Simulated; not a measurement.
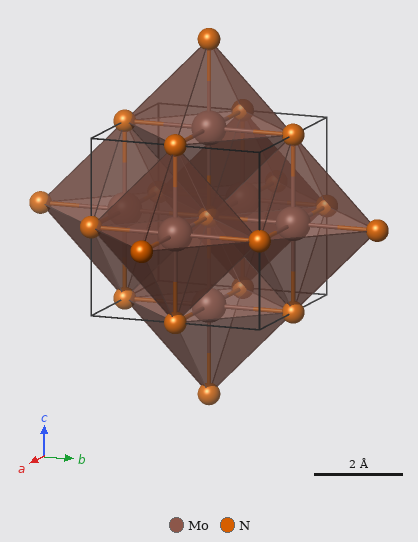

*The structure as given in the input (polyhedral view of the cell of the calculation, seen slightly off an axis; polyhedra are completed across the faces of the cell). An atom can appear more than once, as a periodic image.*

**Run report: Mo3N4, geometry relaxation**

Mo3N4 (7 atoms in the cell), computed with DFT PBEsol, scalar-relativistic, plane waves, PAW, no spin polarisation.

The structure was made by swapping elements on the sites of another compound; it need not be a known phase. It belongs to a series of runs on one base structure; here: W -> Mo on all its sites, cell and atoms relaxed.

Output:
```
Engine: dft, aarch64-unknown-linux-gnu
Pseudopotentials: kind: paw
Pseudopotential: Mo, paw, valence charge 14, recommended cutoff 420 eV (normal), Mo.paw
Pseudopotential: N, paw, valence charge 5, recommended cutoff 420 eV (normal), N.paw
Functional definition: PBEsol
  exchange = pbesol_x
  correlation = pbesol_c
Crystal: 7 atoms, lattice volume = 72.206 Å³
Basis set: ecut = 420 eV, 1365 PW (Γ), exchange–correlation on 60×60×60 points (8 copies of the dense FFT grid, shifted against one another)
Bands: 38, of which v1, the nominal top of the filled ones, is band 31 counted from 1 (30 counted from 0)
Symmetry: 48 space group operations
Space group: Pm-3m (ITA 221), of the structure as read, at distance tolerance 4.2e-5 Å
k-points: 35 of 512
Non-local potential: Mo, projectors of the file, l = 0: 3, l = 1: 2, l = 2: 2, l = 3: 1
Non-local potential: N, projectors of the file, l = 0: 2, l = 1: 2, l = 2: 1
PAW form: soft (Blöchl's): semilocal exchange-correlation on the pseudo side does not see the compensation charge
PAW frozen core: Mo, regenerated for the run's functional, and the local potential with it (the file was generated under x = pbe(κ = 0.804, μ = 0.2195149727645171), c = pbe(β = 0.06672455060314922))
PAW frozen core: N, regenerated for the run's functional, and the local potential with it (the file was generated under x = pbe(κ = 0.804, μ = 0.2195149727645171), c = pbe(β = 0.06672455060314922))
PAW one-centre angular grid: Mo, 590 points (default); XC on 64 Gauss nodes
PAW one-centre angular grid: N, 110 points (default); XC on 64 Gauss nodes
Initial density: superposition of atomic densities (neutral atoms: chi_scale 0, normalization atom), corrected by the library's trained network
Initial wavefunctions: pseudopotential atomic-orbital guess
Functional: x = pbesol(κ = 0.804, μ = 0.12345679012345678), c = pbesol(β = 0.046)
SCF iter   1: F=—  HF=-16208.516642 eV  |F-HF|=—  |Δ(HF+E_count)|=         —  Δρ=1.63e-2  dr2=1.96e-1  ethr=1.77e-3  ⟨swp⟩=6.7  Hψ=5291  notcnv=0
preconditioner: auto → LDOS  [metal: Δε(μ)=0.008 eV  Ē_g=8.466 eV  σ=0.100 eV  W_gap=0.05  n_scr=26 (ndim 8)  ℏωp=26.9 eV  f_vac=0.018  D(μ)=5.70/eV (n_scr^D=80)  β→1.0]
SCF iter   2: F=—  HF=-16208.485851 eV  |F-HF|=—  |Δ(HF+E_count)|=   3.08e-2  Δρ=7.17e-3  dr2=2.39e-2  ethr=3.17e-4  ⟨swp⟩=2.0  Hψ=2415  notcnv=0  defer=30
SCF iter   3: F=—  HF=-16208.480164 eV  |F-HF|=—  |Δ(HF+E_count)|=   5.69e-3  Δρ=7.07e-4  dr2=3.22e-4  ethr=3.86e-5  ⟨swp⟩=2.0  Hψ=1937  notcnv=0  defer=30
SCF iter   4: F=—  HF=-16208.480118 eV  |F-HF|=—  |Δ(HF+E_count)|=   4.61e-5  Δρ=1.94e-4  dr2=2.40e-5  ethr=5.19e-7  ⟨swp⟩=2.0  Hψ=1914  notcnv=0  defer=30
SCF iter   5: F=—  HF=-16208.480422 eV  |F-HF|=—  |Δ(HF+E_count)|=   3.04e-4  Δρ=5.54e-5  dr2=3.57e-6  ethr=3.87e-8  ⟨swp⟩=2.1  Hψ=1915  notcnv=0  defer=30
SCF iter   6: F=-16208.480421 eV  HF=-16208.480421 eV  |F-HF|=2.64e-8  |Δ(HF+E_count)|=   7.51e-7  Δρ=9.57e-6  dr2=4.48e-8  ethr=1.61e-10  ⟨swp⟩=8.0  Hψ=6385  notcnv=0
SCF 1 converged in 6 iterations: F = -16208.480421 eV  dr2 = 4.48e-8
  greatest PAW one-centre occupation: 0.999 electrons in one spin orbital (limit 2), on the Mo atom at site 2 (counted from 0), in its partial waves of l = 0
relax step   1: F+E_penalty+E_count = -16208.48042111 eV  Δ(F+E_penalty+E_count) = +0.000e0 eV  max|allowed force component| = 5.477e-29 eV/Å  Δτ_max = 0.0000 Å  P = +0.039 GPa  Ω = 72.206 Å³  (6 SCF iters, dr2 threshold 1.00e-7 eV, accepted)
Initial density: handed on by an earlier stage of this run
Initial wavefunctions: pseudopotential atomic-orbital guess (no wavefunctions were taken with the density)
iter 1 solved again at ethr=9.30e-8 eV; its pass at ethr=3.10e-3 eV (dr2=5.77e-5 eV) is discarded
SCF iter   1: F=—  HF=-16208.480112 eV  |F-HF|=—  |Δ(HF+E_count)|=         —  Δρ=1.33e-5  dr2=1.04e-7  ethr=9.30e-8  ⟨swp⟩=4.1  Hψ=9479  notcnv=0
preconditioner: auto → LDOS  [metal: Δε(μ)=0.012 eV  Ē_g=8.502 eV  σ=0.100 eV  W_gap=0.07  n_scr=26 (ndim 8)  ℏωp=26.9 eV  f_vac=0.018  D(μ)=5.85/eV (n_scr^D=80)  β→1.0]
SCF iter   2: F=—  HF=-16208.480421 eV  |F-HF|=—  |Δ(HF+E_count)|=   3.09e-4  Δρ=7.38e-6  dr2=3.36e-8  ethr=1.68e-10  ⟨swp⟩=3.0  Hψ=2865  notcnv=0
SCF iter   3: F=—  HF=-16208.480421 eV  |F-HF|=—  |Δ(HF+E_count)|=   5.30e-9  Δρ=1.78e-6  dr2=8.82e-10  ethr=5.43e-11  ⟨swp⟩=2.2  Hψ=1858  notcnv=0
SCF iter   4: F=-16208.480421 eV  HF=-16208.480421 eV  |F-HF|=2.18e-11  |Δ(HF+E_count)|=  2.07e-10  Δρ=2.51e-7  dr2=3.02e-11  ethr=1.00e-12  ⟨swp⟩=7.1  Hψ=5369  notcnv=0
SCF 2 converged in 4 iterations: F = -16208.480421 eV  dr2 = 3.02e-11
  greatest PAW one-centre occupation: 0.999 electrons in one spin orbital (limit 2), on the Mo atom at site 1 (counted from 0), in its partial waves of l = 0
relax step   2: F+E_penalty+E_count = -16208.48042113 eV  Δ(F+E_penalty+E_count) = -2.359e-8 eV  max|allowed force component| = 5.052e-29 eV/Å  Δτ_max = 0.0000 Å  P = +0.039 GPa  Ω = 72.206 Å³  stress off target by 3.93e-2 GPa  SCF on the basis re-selected at this cell (its energy is not comparable with the rows above)  (4 SCF iters)
```

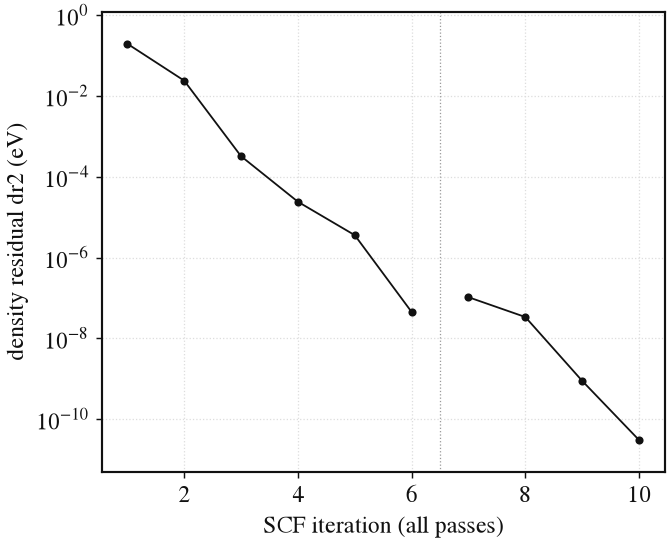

*Convergence of the self-consistent field: density residual dr2 against the SCF iteration. The dotted lines part the SCF passes of the relaxation: geometry steps, rejected trials and re-solves on a re-selected basis.*

The passes take 6 and 4 iterations.

```
basis re-selected at this cell: Δ(F+E_penalty+E_count) = -2.359e-8 eV, ΔP = -0.000 GPa vs the last step (what re-selecting the basis moved, of the pressure what is left beyond the Pulay correction that the steps carried, after the strain that the cell walked since its last selection, with what the two solves' SCF thresholds leave and, on support functions, any second-order correction that the steps lacked; it is no measure of the basis error at this ecutwfc). This SCF's stress stands 3.93e-2 GPa from its target on what of the cell is left free (relax.cell.stress_tol is 1.00e-1 GPa) and its largest allowed force component is 5.05e-29 eV/Å (relax.f_tol is 1.00e-2 eV/Å): within both
SCF converged after 4 iterations
Free energy (F): -16208.480421 eV
Harris-Foulkes:  -16208.480421 eV  (|F-HF|=2.18e-11)
Internal energy: -16208.451163 eV  (E = F + TS)
E sigma→0 (E₀):  -16208.465792 eV
Entropy (-TS):   -0.029259 eV (-4.180 meV/atom)
Fermi energy:    17.942186 eV
--- Per-component energies (eV) ---
  E_band       = -189.288670
  E_kinetic    = 1847.665033
  E_local      = -3473.130745  (includes V_loc(G=0)·N_el)
  E_nonlocal   = 613.325391
  E_hartree    = 1161.219215
  E_xc         = -786.166519
  E_vxc        = -990.758967  (∫ρ·V_xc dr)
  E_paw        = -9919.021011  (= ΣΔE_a)
  E_vpaw       = -508.828258  (= ΣTr[D̂ρ^β])
  E_aug_tail   = 0.000602  (compensation charges beyond the density's cutoff)
  E_ewald      = -5653.083421
  E_core_change = 0.740293  (= ΣΔE_core)
  E_smearing   = -0.029259  (= −TS)
  E_closure    = -0.000000  (closes the sum)
  Σ components = -16208.480421   (vs F -16208.480421, Δ=0.00e0)
--- Forces (eV/Å), atoms counted from 1 ---
  atom   1  Mo     0.00000000    -0.00000000    -0.00000000
  atom   2  Mo     0.00000000     0.00000000     0.00000000
  atom   3  Mo     0.00000000    -0.00000000    -0.00000000
  atom   4  N      0.00000000    -0.00000000     0.00000000
  atom   5  N      0.00000000    -0.00000000    -0.00000000
  atom   6  N      0.00000000     0.00000000    -0.00000000
  atom   7  N      0.00000000    -0.00000000     0.00000000
  max |Σ_I F_I| component: 1.18e-28 eV/Å
--- Stress (GPa, compression-positive) ---
        0.039274       0.000000       0.000000
        0.000000       0.039274       0.000000
        0.000000       0.000000       0.039274
  P = ⅓ Tr σ = 0.0393 GPa (0.393 kbar)
--- Band table (eV; the first three rows and the last of 35) ---
  k-point 0: bands = ["-44.4853", "-44.3270", "-44.3270", "-19.0106", "-19.0106", "-19.0106", "-18.4363", "-18.4363", "-18.4363", "-18.2981", "-18.2981", "-18.2981", "-0.4714", "1.4798", "2.4548", "2.4548", "12.2426", "12.2426", "12.2426", "12.8930", "12.8930", "12.8930", "14.3164", "14.3164", "14.3164", "15.1710", "15.1710", "15.1710", "16.3436", "16.3436", "16.3436", "17.0398", "17.0398", "17.0398", "17.3934", "17.3934", "18.8218", "19.9161"]
  k-point 1: bands = ["-44.4800", "-44.3324", "-44.3270", "-18.9977", "-18.9977", "-18.9919", "-18.4408", "-18.4408", "-18.4403", "-18.3282", "-18.3073", "-18.3073", "-0.3600", "1.5766", "2.4660", "2.5685", "11.8384", "12.1423", "12.1423", "12.7019", "12.7019", "12.9357", "13.5587", "14.3969", "14.6020", "14.6020", "15.2874", "15.2874", "15.8409", "15.8409", "15.8504", "16.9431", "17.4582", "17.6863", "17.6863", "18.4829", "19.2657", "19.8773"]
  k-point 2: bands = ["-44.4652", "-44.3472", "-44.3268", "-18.9639", "-18.9639", "-18.9380", "-18.4558", "-18.4558", "-18.4498", "-18.4096", "-18.3279", "-18.3279", "-0.0740", "1.8170", "2.5036", "2.8641", "10.9020", "11.9153", "11.9153", "12.2453", "12.4353", "12.4353", "13.0401", "13.0459", "14.7524", "14.7524", "15.3003", "15.3003", "15.4160", "15.9942", "15.9942", "16.7063", "17.5395", "18.5726", "18.5726", "19.6914", "19.6914", "19.7152"]
  k-point 34: bands = ["-44.3789", "-44.3789", "-44.3789", "-19.4932", "-18.8451", "-18.8451", "-18.8451", "-18.4356", "-18.4356", "-18.1724", "-18.1724", "-18.1724", "2.1721", "4.0020", "4.0020", "4.0020", "8.3312", "8.3312", "8.3312", "9.8327", "10.6667", "10.6667", "10.6667", "10.9758", "10.9758", "10.9758", "15.4704", "15.4704", "18.6588", "18.6588", "18.6588", "19.5547", "19.5547", "19.5547", "20.2828", "20.2828", "20.5953", "24.3376"]
--- Relaxed structure (1 steps of the walk, 1 accepted, 1 SCFs on fresh bases) ---
  F+E_penalty+E_count = -16208.48042113 eV   max|allowed force component| = 5.052e-29 eV/Å   (the final SCF, on the basis selected at the relaxed cell)
  cell:  # Å, volume = 72.2060 Å³
    - [4.1641314207, 0.0, 0.0]
    - [0.0, 4.1641314207, 0.0]
    - [0.0, 0.0, 4.1641314207]
  atoms:
    - { symbol: Mo, position: [0.5, 0.5, 0.0] }
    - { symbol: Mo, position: [0.0, 0.5, 0.5] }
    - { symbol: Mo, position: [0.5, 0.0, 0.5] }
    - { symbol: N, position: [0.5, 0.5, 0.5] }
    - { symbol: N, position: [0.5, 0.0, 0.0] }
    - { symbol: N, position: [0.0, 0.5, 0.0] }
    - { symbol: N, position: [0.0, 0.0, 0.5] }
```

Trajectory as extended XYZ (Å, eV, eV/Å), 2 frames, from step=1 to step=2:
```
7
Lattice="4.1641 0.0000 0.0000 0.0000 4.1641 0.0000 0.0000 0.0000 4.1641" Properties=species:S:1:pos:R:3:forces:R:3 step=1 energy=-16208.48042 pressure_GPa=0.04
Mo    2.0821    2.0821    0.0000    0.0000   0.0000   0.0000
Mo    0.0000    2.0821    2.0821    0.0000   0.0000   0.0000
Mo    2.0821    0.0000    2.0821    0.0000   0.0000   0.0000
N     2.0821    2.0821    2.0821    0.0000   0.0000   0.0000
N     2.0821    0.0000    0.0000    0.0000   0.0000   0.0000
N     0.0000    2.0821    0.0000    0.0000   0.0000   0.0000
N     0.0000    0.0000    2.0821    0.0000   0.0000   0.0000
7
Lattice="4.1641 0.0000 0.0000 0.0000 4.1641 0.0000 0.0000 0.0000 4.1641" Properties=species:S:1:pos:R:3:forces:R:3 step=2 energy=-16208.48042 pressure_GPa=0.04
Mo    2.0821    2.0821    0.0000    0.0000   0.0000   0.0000
Mo    0.0000    2.0821    2.0821    0.0000   0.0000   0.0000
Mo    2.0821    0.0000    2.0821    0.0000   0.0000   0.0000
N     2.0821    2.0821    2.0821    0.0000   0.0000   0.0000
N     2.0821    0.0000    0.0000    0.0000   0.0000   0.0000
N     0.0000    2.0821    0.0000    0.0000   0.0000   0.0000
N     0.0000    0.0000    2.0821    0.0000   0.0000   0.0000
```

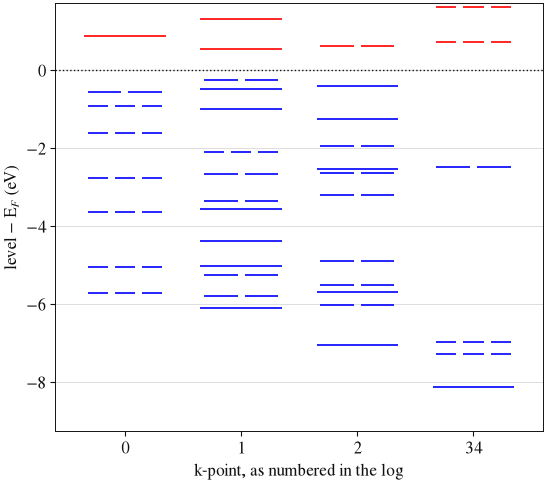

*Kohn–Sham levels near the Fermi level (dotted) at the few k-points that the log prints; levels within 0.02 eV of each other stand side by side.*

The system is metallic on the full mesh.

This output came from the following input.

The input:
```yaml
crystal:
  lattice:
    - [4.1641314207, 0.0, 0.0]
    - [0.0, 4.1641314207, 0.0]
    - [0.0, 0.0, 4.1641314207]
  atoms:
    - { symbol: Mo, position: [0.5, 0.5, 0.0] }
    - { symbol: Mo, position: [0.0, 0.5, 0.5] }
    - { symbol: Mo, position: [0.5, 0.0, 0.5] }
    - { symbol: "N", position: [0.5, 0.5, 0.5] }
    - { symbol: "N", position: [0.5, 0.0, 0.0] }
    - { symbol: "N", position: [0.0, 0.5, 0.0] }
    - { symbol: "N", position: [0.0, 0.0, 0.5] }
basis:
  ecutwfc: 420
kpoints:
  mp_grid: { grid: [8, 8, 8] }
hamiltonian:
  xc: pbesol
scf:
  occupations: { method: gaussian, width: 0.1 }
output:
  forces: true
  stress: true
  eigenvalues: true
relax:
  adjacent_minimum: "off"
  f_tol: 0.01
  max_steps: 60
  cell: { stress_tol: 0.1 }
```

Command:
```bash
dft run input.yaml --threads 2 --pin off --max-ram 5120MiB --backend cpu --events-out ev --progress --plain --runs-dir out
```

Results in brief:

- outcome: converged
- space group (tolerance 0.01 Å): Pm-3m (221)
- electrons treated: 62
- free energy: −16208.4804 eV
- Fermi energy: 17.942 eV
- gap on the k-point mesh: none (metallic)
- pressure: 0.04 GPa
- final volume: 72.21 Å³
- largest force (length of the vector) at the end: under 0.001 eV/Å
- final cell: a = 4.164 Å, b = 4.164 Å, c = 4.164 Å, α = 90.00°, β = 90.00°, γ = 90.00°
- hardware: 2 threads of Arm Neoverse V1, 24 GiB of memory available, shared host
- wall time: 7.4 s (CPU time 14 s)
- peak memory: 0.39 GiB
